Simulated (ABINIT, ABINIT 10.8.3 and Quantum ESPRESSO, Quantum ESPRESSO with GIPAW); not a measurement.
**NMR shieldings of RbCl in space group Pm-3m by two methods**

Aim: the absolute shielding of each site of RbCl in space group Pm-3m by linear response (GIPAW) and by the converse method, at several levels.

Method: DFT, plane-wave PAW; levels as the steps name them, in ABINIT 10.8.3 and Quantum ESPRESSO with GIPAW.

## 1. The starting structure

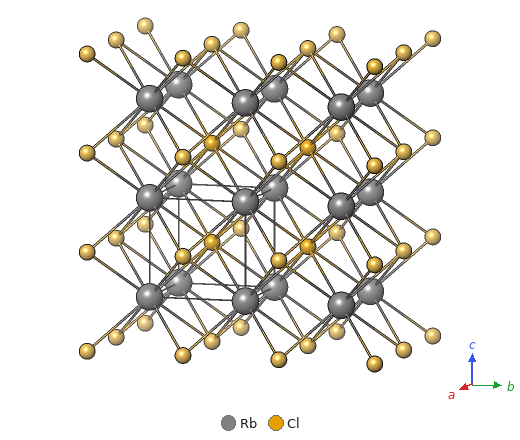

Start, viewed slightly off an axis; rubidium grey, chlorine orange. 1×2×2 cells are drawn. Some periodic images of atoms are drawn too.

## 2. GIPAW: ground state

GIPAW goes first: it uses the crystal's symmetry and gives all sites in one run.

A patched development version of Quantum ESPRESSO; PAW files made with ld1.x from the pslibrary 1.0.0 recipes.

The input, scf.in:

```
&control
  calculation = 'scf'
  prefix = 'x'
  outdir = './tmp/'
  pseudo_dir = './'
/
&system
  ibrav = 0
  nat = 2
  ntyp = 2
  ecutwfc = 55
  ecutrho = 330
  nbnd = 10
/
&electrons
  conv_thr = 1.0d-10
  mixing_beta = 0.7
  electron_maxstep = 100
/
ATOMIC_SPECIES
  Rb 85.468 Rb.pbe-spn-kjpaw_psl.1.0.0-gipaw.UPF
  Cl 35.450 Cl.pbe-n-kjpaw_psl.1.0.0-gipaw.UPF
CELL_PARAMETERS angstrom
  3.74000000 0.00000000 0.00000000
  0.00000000 3.74000000 0.00000000
  0.00000000 0.00000000 3.74000000
ATOMIC_POSITIONS crystal
  Rb 0.00000000 0.00000000 0.00000000
  Cl 0.50000000 0.50000000 0.50000000
K_POINTS automatic
  7 7 7 0 0 0
```

Run with:

```console
$ mpirun -np 8 pw.x -nk 8 -in scf.in > scf.out
```

Numbers of over 12 decimals in the logs are rounded to 6 here.

Log:

```text
using ibrav=0 with symmetry is DISCOURAGED, use correct ibrav instead

     bravais-lattice index     =            0
     lattice parameter (alat)  =       7.0676  a.u.
     unit-cell volume          =     353.0298 (a.u.)^3
     number of atoms/cell      =            2
     number of atomic types    =            2
     number of electrons       =        16.00
     number of Kohn-Sham states=           10
     kinetic-energy cutoff     =      55.0000  Ry
     charge density cutoff     =     330.0000  Ry
     scf convergence threshold =      1.0E-10
     mixing beta               =       0.7000
     number of iterations used =            8  plain     mixing
     Exchange-correlation= SLA-PW-PBX-PBC
                           (   1   4   3   4   0   0   0)
[...]
Rb                9.00    85.46800     Rb( 1.00)
     Cl                7.00    35.45000     Cl( 1.00)

     48 Sym. Ops., with inversion, found
[...]
number of k points=    20
[...]
Dense  grid:    35729 G-vectors     FFT dimensions: (  45,  45,  45)

     Smooth grid:    19549 G-vectors     FFT dimensions: (  36,  36,  36)

     Check: negative core charge=   -0.000002

     Initial potential from superposition of free atoms

     starting charge      15.9772, renormalised to      16.0000
     Starting wfcs are   12 randomized atomic wfcs

     Self-consistent Calculation

     iteration #  1     ecut=    55.00 Ry     beta= 0.70
     Davidson diagonalization with overlap
     ethr =  1.00E-02,  avg # of iterations =  5.6

     Threshold (ethr) on eigenvalues was too large:
     Diagonalizing with lowered threshold

     Davidson diagonalization with overlap
     ethr =  4.54E-04,  avg # of iterations =  2.4

     total energy              =    -319.48594582 Ry
     estimated scf accuracy    <       0.06833253 Ry

     iteration #  2     ecut=    55.00 Ry     beta= 0.70
     Davidson diagonalization with overlap
     ethr =  4.27E-04,  avg # of iterations =  2.5

     total energy              =    -319.50824011 Ry
     estimated scf accuracy    <       0.01955926 Ry

     iteration #  3     ecut=    55.00 Ry     beta= 0.70
[...]
total energy              =    -319.51184856 Ry
     estimated scf accuracy    <       0.00029506 Ry

[...]
total energy              =    -319.51193617 Ry
[...]
iteration #  9     ecut=    55.00 Ry     beta= 0.70
     Davidson diagonalization with overlap
     ethr =  6.89E-13,  avg # of iterations =  4.3

     total energy              =    -319.51193617 Ry
     estimated scf accuracy    <          2.8E-10 Ry

     iteration # 10     ecut=    55.00 Ry     beta= 0.70
     Davidson diagonalization with overlap
     ethr =  6.89E-13,  avg # of iterations =  2.5

     The highest empty levels of an scf can be off by 1 eV or more

     End of self-consistent calculation
     [one-electron energies left out]

     highest occupied, lowest unoccupied level (ev):     4.0163    9.8012

!    total energy              =    -319.51193617 Ry
     total all-electron energy =     -6885.724164 Ry
     estimated scf accuracy    <          8.8E-12 Ry

     The total energy is the sum of the following terms:
     one-electron contribution =      -6.57597172 Ry
     hartree contribution      =      11.39905090 Ry
     xc contribution           =     -30.35277378 Ry
     ewald contribution        =     -66.48568393 Ry
     one-center paw contrib.   =    -227.49655763 Ry

     convergence has been achieved in  10 iterations
[...]
JOB DONE.
```

Wall time 7.3 s (8 MPI ranks of Arm Neoverse N1, shared host); peak memory 0.7 GiB.

## 3. GIPAW: response

The input, nmr.in:

```
&inputgipaw
  job = 'nmr'
  prefix = 'x'
  tmp_dir = './tmp/'
  restart_mode = 'from_scratch'
  verbosity = 'low'
  q_gipaw = 0.01
  spline_ps = .true.
  conv_threshold = 1.0d-11
  use_nmr_macroscopic_shape = .false.
  pawproj(1) = .true.
  pawproj(2) = .true.
/
```

Run with:

```console
$ mpirun -np 8 gipaw.x -in nmr.in > nmr.out
```

Log:

```text
[banner, memory and clock lines left out]
[a note of our patched build left out]

     Parallelizing q-star over 1 images

     IMPORTANT: XC functional enforced from input :
     Exchange-correlation= PBE
                           (   1   4   3   4   0   0   0)
     Any further DFT definition will be discarded
     Please, verify this is what you really want

     Check: negative core charge=   -0.000002
[...]
projs nearly linearly dependent: l=0  n1,n2= 1, 2  s=  0.99581283
[...]
alpha_pv=     48.5900 eV

     spline_ps is .false., expect some extrapolation errors

     q-space interpolation up to    66.00 Rydberg

     GIPAW job: nmr
     NMR macroscopic correction: no
[...]
Computing the magnetic susceptibility     isolve=0    ethr=  0.1000E-10
     Starting from scratch
     k-point #    1 of    20      pool #  1    cpu time:       0.8
[...]
End of magnetic susceptibility calculation

     f-sum rule (1st term):
           -17.7920          0.0000          0.0000
             0.0000        -17.7920          0.0000
             0.0000          0.0000        -17.7920

     f-sum rule (2nd term):
            -0.1837          0.0000          0.0000
             0.0000         -0.1837          0.0000
             0.0000          0.0000         -0.1837

     f-sum rule (should be   -17.9754):
           -17.9757          0.0000          0.0000
             0.0000        -17.9757          0.0000
             0.0000          0.0000        -17.9757

[... susceptibilities left out ...]
     Contributions to the NMR chemical shifts: -------------------------------

     Macroscopic shape contribution in ppm:                    0.00
             0.0000          0.0000          0.0000
             0.0000          0.0000          0.0000
             0.0000          0.0000          0.0000

     Core contribution in ppm:

     Atom  1  Rb  pos: (  0.000000  0.000000  0.000000)  core sigma:        3328.08
     Atom  2  Cl  pos: (  0.500000  0.500000  0.500000)  core sigma:        1050.85

     Bare contribution in ppm:

     Atom  1  Rb  pos: (  0.000000  0.000000  0.000000)  bare sigma:          99.48
[...]
Atom  2  Cl  pos: (  0.500000  0.500000  0.500000)  bare sigma:          67.39
[...]
Diamagnetic contribution in ppm:

     Atom  1  Rb  pos: (  0.000000  0.000000  0.000000)  dia sigma:         -15.98
[...]
Atom  2  Cl  pos: (  0.500000  0.500000  0.500000)  dia sigma:          -8.15
[...]
Paramagnetic contribution in ppm:

     Atom  1  Rb  pos: (  0.000000  0.000000  0.000000)  para sigma:       -1179.44
[...]
Atom  2  Cl  pos: (  0.500000  0.500000  0.500000)  para sigma:        -478.47
[...]
Paramagnetic US occ-occ contribution in ppm:

     Atom  1  Rb  pos: (  0.000000  0.000000  0.000000)  para_oo sigma:          -1.17
[...]
Atom  2  Cl  pos: (  0.500000  0.500000  0.500000)  para_oo sigma:          -0.05
[...]
Paramagnetic US L_R Q_R contribution in ppm:

     Atom  1  Rb  pos: (  0.000000  0.000000  0.000000)  para_lq sigma:         730.71
[...]
Atom  2  Cl  pos: (  0.500000  0.500000  0.500000)  para_lq sigma:         158.07
[...]
Total NMR chemical shifts in ppm: ---------------------------------------
     (adopting the Simpson convention for anisotropy and asymmetry)-----------

     Atom  1  Rb  pos: (  0.000000  0.000000  0.000000)  Total sigma:        2961.68
[...]
Rb      1    anisotropy:      0.00    eta:    0.0000
[...]
Atom  2  Cl  pos: (  0.500000  0.500000  0.500000)  Total sigma:         789.63
[...]
Cl      2    anisotropy:      0.00    eta:    0.0000
[...]
```

It took 39 s on 8 MPI ranks; peak memory 0.51 GiB.

## 4. Converse method: dipole on Rb1; PBE, zora 0, 25 Ha, 6×6×6 (shifted)

A nuclear dipole of one atomic unit is put on one atom. The ground state with the dipole is followed by the k-derivatives of the wave functions, and the induced orbital moment, with its sign turned, is the shielding tensor applied to the dipole's direction; the site's symmetry gives the rest. The dipole breaks time reversal, so the whole zone is sampled. JTH 2.0 datasets hold the cores' Lamb term.

The input, run.abi:

```
ndtset 2
acell 3*1.0 Angstrom
rprim
  3.74000000 0.00000000 0.00000000
  0.00000000 3.74000000 0.00000000
  0.00000000 0.00000000 3.74000000
natom 2
ntypat 2
znucl 37 17
typat 1 2
xred
  0.00000000 0.00000000 0.00000000
  0.50000000 0.50000000 0.50000000
pseudos "Rb_PBE_JTH.xml, Cl_PBE_JTH.xml"
ecut 25
pawecutdg 50
pawovlp -1
kptopt 3
ngkpt 6 6 6
nshiftk 1
shiftk 0.5 0.5 0.5
nband 8
occopt 1
nsym 1
symmorphi 0
istwfk *1
chkprim 0
chksymbreak 0
chksymtnons 0
optforces 0
optstress 0
pawcpxocc 2
usexcnhat 0
paral_atom 0
paral_kgb 0
prtden 0
prteig 0
prtebands 0
prtgsr 0
natnd 1
iatnd 1
atndlist 1 0 0
tolvrs1 1d-11
nstep1 50
rfddk2 1
rfdir2 1 1 1
iscf2 -3
getwfk2 -1
orbmag2 2
tolwfr2 1d-18
nstep2 30
prtwf2 0
```

Run with:

```console
$ abinit run.abi > log
```

Log:

```text
DATASET    1 : space group P1 (#  1); Bravais aP (primitive triclinic)
[...]
Values of the parameters that define the memory need for DATASET  1.
     intxc =       0    ionmov =       0      iscf =      17    lmnmax =      13
     lnmax =       5     mgfft =      32  mpssoang =       3    mqgrid =    3001
     natom =       2  nloc_mem =       2    nspden =       1   nspinor =       1
    nsppol =       1      nsym =       1    n1xccc =       1    ntypat =       2
    occopt =       1   xclevel =       2
       mpw =        2134          nfft =       32768          nkpt =         216
 PAW method is used; the additional fine FFT grid is defined by:
   mgfftf=        48    nfftf =    110592
[...]
DATASET    2 : space group P1 (#  1); Bravais aP (primitive triclinic)
[...]
Values of the parameters that define the memory need for DATASET  2 (RF).
     intxc =       0      iscf =      -3    lmnmax =      13     lnmax =       5
     mgfft =      32  mpssoang =       3    mqgrid =    3001     natom =       2
  nloc_mem =       2    nspden =       1   nspinor =       1    nsppol =       1
      nsym =       1    n1xccc =       1    ntypat =       2    occopt =       1
   xclevel =       2
      nfft =       32768          nkpt =         216
[...]
acell      1.8897261259E+00  1.8897261259E+00  1.8897261259E+00 Bohr
              amu      8.54678000E+01  3.54527000E+01
         atndlist      1.0000000000E+00  0.0000000000E+00  0.0000000000E+00
[...]
ecut      2.50000000E+01 Hartree
           getwfk1          0
           getwfk2         -1
            iatnd        1    0
             iscf1         17
             iscf2         -3
              ixc     -101130
           jdtset        1    2
     [kpt list left out]
           kptopt           3
         kptrlatt        6    0    0      0    6    0      0    0    6
[...]
natnd           1
            natom           2
            nband           8
           ndtset           2
            ngfft          32      32      32
          ngfftdg          48      48      48
             nkpt         216
            nstep1         50
            nstep2         30
             nsym           1
           ntypat           2
        nucdipmom      1.0000000000E+00  0.0000000000E+00  0.0000000000E+00
[...]
occ      2.000000  2.000000  2.000000  2.000000  2.000000  2.000000
[...]
optforces           0
        optstress           0
           orbmag1          0
           orbmag2          2
        pawcpxocc           2
        pawecutdg      5.00000000E+01 Hartree
          pawovlp     -1.0000000000E+00
[...]
rfddk1          0
            rfddk2          1
            rprim      3.7400000000E+00  0.0000000000E+00  0.0000000000E+00
[...]
shiftk      5.00000000E-01  5.00000000E-01  5.00000000E-01
          spgroup           1
        symmorphi           0
           tolvrs1     1.00000000E-11
           tolvrs2     0.00000000E+00
           tolwfr1     0.00000000E+00
           tolwfr2     1.00000000E-18
            typat      1  2
        usexcnhat           0
           useylm           1
     [wtk list left out]
[...]
xred      0.0000000000E+00  0.0000000000E+00  0.0000000000E+00
[...]
znucl       37.00000   17.00000
[...]
dimensions: {natom: 2, nkpt: 216, mband: 8, nsppol: 1, nspinor: 1, nspden: 1, mpw: 2134, }
cutoff_energies: {ecut:  25.0, pawecutdg:  50.0, }
electrons: {nelect:   1.60000000E+01, charge:   0.00000000E+00, occopt:   1.00000000E+00, tsmear:   1.00000000E-02, }
[...]
Unit cell volume ucvol=  3.5302983E+02 bohr^3
[...]
Coarse grid specifications (used for wave-functions):
[...]
Fine grid specifications (used for densities):
[...]
8.69877870E+02                                ecore*ucvol(ha*bohr**3)
[...]
solver: {iscf: 17, nstep: 50, nline: 4, wfoptalg: 10, }
tolerances: {tolvrs: 1.00E-11, }
[...]
ETOT  1  -39.616324157939    -3.962E+01 2.328E-01 2.228E+00
 ETOT  2  -39.639207677204    -2.288E-02 9.508E-06 5.182E-01
 ETOT  3  -39.638541536121     6.661E-04 8.662E-07 1.834E-01
 ETOT  4  -39.638257701232     2.838E-04 5.794E-06 7.095E-03
 ETOT  5  -39.638284745377    -2.704E-05 7.366E-07 7.423E-04
 ETOT  6  -39.638287278596    -2.533E-06 3.686E-08 6.769E-05
 ETOT  7  -39.638287352514    -7.392E-08 1.865E-09 2.004E-05
 ETOT  8  -39.638287285394     6.712E-08 2.261E-09 5.750E-07
 ETOT  9  -39.638287286593    -1.199E-09 9.140E-11 3.951E-08
 ETOT 10  -39.638287286578     1.554E-11 1.260E-12 1.091E-09
 ETOT 11  -39.638287286577     5.116E-13 2.244E-13 9.677E-11
 ETOT 12  -39.638287286577    -1.634E-13 1.978E-14 1.152E-11
 ETOT 13  -39.638287286577     3.482E-13 8.177E-16 1.883E-12

 At SCF step   13       nres2   =  1.88E-12 < tolvrs=  1.00E-11 =>converged.
[...]
comment   : Summary of ground state results
[...]
etotal    :  -3.96382873E+01
entropy   :   0.00000000E+00
[...]
f-sum rule ratio=    1.1507309195E+00
 Expectation of eigenvalue derivatives (hartree) for nkpt= 216  k points:
  (in case of degenerate eigenvalues, averaged derivative)
 [levels by k-point left out]

 Nine components of 2nd-order total energy (hartree) are
 1,2,3: 0th-order hamiltonian combined with 1st-order wavefunctions
     kin0=   2.60184825E+01 eigvalue=   2.87791319E+00  local=  -1.82557693E+01  nclr dpl0=  -2.19021085E-07
 4,5,6: 1st-order hamiltonian combined with 1st and 0th-order wfs
     kin1=  -2.91033216E+01  Hartree=   0.00000000E+00     xc=   0.00000000E+00  nclr dpl1=   0.00000000E+00
 7,8,9: eventually, occupation + non-local contributions
    edocc=   0.00000000E+00     enl0=   1.99698023E+00   enl1=   3.35105617E+00
 10: eventually, PAW "on-site" Hxc contribution: epaw1=   0.00000000E+00
 1-10 gives the relaxation energy (to be shifted if some occ is /=2.0)
   erelax=  -1.31146590E+01
 11 Contribution from 1st-order change of wavefunctions overlap
 eovl1 =  -2.38526301E-01
  No Ewald or frozen-wf contrib.: the relaxation energy is the total one
 2DEtotal=   -0.1311465902E+02 Ha. Also 2DEtotal=   -0.356868051985E+03 eV
    (  non-var. 2DEtotal :   -1.3114659018E+01 Ha)
[...]
symkpt : not enough symmetry to change the number of k points.

 Initialisation of the first-order wave-functions :
  ireadwf=   0
[...]
solver: {iscf: -3, nstep: 30, nline: 4, wfoptalg: 10, }
tolerances: {tolwfr: 1.00E-18, }
[...]
ETOT  8  -13.114665774350      4.086E-14 3.013E-18 0.000E+00
 ETOT  9  -13.114665774350     -3.553E-15 9.984E-19 0.000E+00

 At SCF step    9   max residual=  9.98E-19 < tolwfr=  1.00E-18 =>converged.
[...]
----iterations are completed or convergence reached----
[...]
f-sum rule ratio=    1.1507309199E+00
 Expectation of eigenvalue derivatives (hartree) for nkpt= 216  k points:
  (in case of degenerate eigenvalues, averaged derivative)
 [levels by k-point left out]

 Nine components of 2nd-order total energy (hartree) are
 1,2,3: 0th-order hamiltonian combined with 1st-order wavefunctions
     kin0=   2.60185148E+01 eigvalue=   2.87791397E+00  local=  -1.82557812E+01  nclr dpl0=  -3.39298271E-07
 4,5,6: 1st-order hamiltonian combined with 1st and 0th-order wfs
     kin1=  -2.91033216E+01  Hartree=   0.00000000E+00     xc=   0.00000000E+00  nclr dpl1=  -2.13137487E-10
 7,8,9: eventually, occupation + non-local contributions
    edocc=   0.00000000E+00     enl0=   1.99696711E+00   enl1=   3.35104141E+00
 10: eventually, PAW "on-site" Hxc contribution: epaw1=   0.00000000E+00
 1-10 gives the relaxation energy (to be shifted if some occ is /=2.0)
   erelax=  -1.31146658E+01
 11 Contribution from 1st-order change of wavefunctions overlap
 eovl1 =  -2.38525675E-01
  No Ewald or frozen-wf contrib.: the relaxation energy is the total one
 2DEtotal=   -0.1311466577E+02 Ha. Also 2DEtotal=   -0.356868235873E+03 eV
    (  non-var. 2DEtotal :   -1.3114665775E+01 Ha)
[...]
symkpt : not enough symmetry to change the number of k points.

 Initialisation of the first-order wave-functions :
  ireadwf=   0
[...]
solver: {iscf: -3, nstep: 30, nline: 4, wfoptalg: 10, }
tolerances: {tolwfr: 1.00E-18, }
[...]
ETOT  2  -13.114639211458     -9.394E-03 3.911E-05 0.000E+00
 ETOT  3  -13.114665664793     -2.645E-05 1.096E-07 0.000E+00
 ETOT  4  -13.114665764380     -9.959E-08 5.235E-10 0.000E+00
 ETOT  5  -13.114665764820     -4.395E-10 2.251E-12 0.000E+00
 ETOT  6  -13.114665764822     -2.228E-12 2.816E-14 0.000E+00
 ETOT  7  -13.114665764822     -1.759E-13 2.118E-16 0.000E+00
 ETOT  8  -13.114665764822      1.030E-13 3.013E-18 0.000E+00
 ETOT  9  -13.114665764822     -3.553E-15 9.984E-19 0.000E+00

 At SCF step    9   max residual=  9.98E-19 < tolwfr=  1.00E-18 =>converged.
[...]
----iterations are completed or convergence reached----
[...]
f-sum rule ratio=    1.1507309206E+00
 Expectation of eigenvalue derivatives (hartree) for nkpt= 216  k points:
  (in case of degenerate eigenvalues, averaged derivative)
 [levels by k-point left out]

 Nine components of 2nd-order total energy (hartree) are
 1,2,3: 0th-order hamiltonian combined with 1st-order wavefunctions
     kin0=   2.60185149E+01 eigvalue=   2.87791394E+00  local=  -1.82557812E+01  nclr dpl0=  -3.39298280E-07
 4,5,6: 1st-order hamiltonian combined with 1st and 0th-order wfs
     kin1=  -2.91033216E+01  Hartree=   0.00000000E+00     xc=   0.00000000E+00  nclr dpl1=  -2.13132975E-10
 7,8,9: eventually, occupation + non-local contributions
    edocc=   0.00000000E+00     enl0=   1.99696713E+00   enl1=   3.35104145E+00
 10: eventually, PAW "on-site" Hxc contribution: epaw1=   0.00000000E+00
 1-10 gives the relaxation energy (to be shifted if some occ is /=2.0)
   erelax=  -1.31146658E+01
 11 Contribution from 1st-order change of wavefunctions overlap
 eovl1 =  -2.38525675E-01
  No Ewald or frozen-wf contrib.: the relaxation energy is the total one
 2DEtotal=   -0.1311466576E+02 Ha. Also 2DEtotal=   -0.356868235614E+03 eV
    (  non-var. 2DEtotal :   -1.3114665766E+01 Ha)
[...]
Orbital magnetic moment computed with DFPT derivative wavefunctions

 Orbital magnetic moment, Cartesian directions :
 -2.94694629E-03 -2.55425315E-10 -4.94682201E-10

 Chern vector, Cartesian directions :
 -9.38598018E-09 -1.58971635E-14 -4.05745059E-12

 Orbital magnetic moment, term-by-term breakdown :
     rho(1) CC :  -1.85403362E-03  2.27291937E-11 -4.35718463E-10
    rho(1) VV1 :   6.00833590E-04 -8.50079681E-13  9.19613373E-13
    rho(1) VV2 :  -3.61202807E-05 -1.34024812E-12 -1.63247026E-12
     rho(0) NL :   3.64346705E-03 -3.62646410E-10 -4.12328709E-11
   <L_R> terms :  -1.99649940E-03  8.66809620E-11 -1.70184586E-11
 <A0.An> terms :   2.34859938E-05  1.26747563E-15  4.48253338E-16
    Lamb terms :  -3.32807964E-03  0.00000000E+00  0.00000000E+00
 Chern vector, term-by-term breakdown :
  Ch CC :   4.53767461E-06 -2.14067943E-15 -4.02284954E-12
 Ch vv1 :  -4.54706059E-06 -1.37564799E-14 -3.46010581E-14
 Ch vv2 :   1.79994501E-21 -4.13968861E-21  3.17938766E-21
[...]
---- first-order wavefunction calculations are completed ----

 respfn : d/dk was computed, but no 2DTE, so no DDB output.

== END DATASET(S) ==

[key lines of the parts left out:]
Total energy DC (eV): -9.36850480136280E+04
```

Along the dipole the shielding is 2946.9 ppm. The Chern vector, which should vanish, has length 9.4e-09.

(Continued in part 2 of 2.)

[Banner, clock, file and dataset-listing lines were taken out of the logs.]

[Logs are printed without paths, hosts, clocks, repeated set-up lines and the standing remarks that a program may print on its own settings, such as how far it seeks lower states.]

[Hosts, paths, dates, database ids (printed as entryN), source tags and the programs' standing remarks are cut or masked in the printed files.]

[This study's Quantum ESPRESSO runs used a patched development version (8.0dev).]
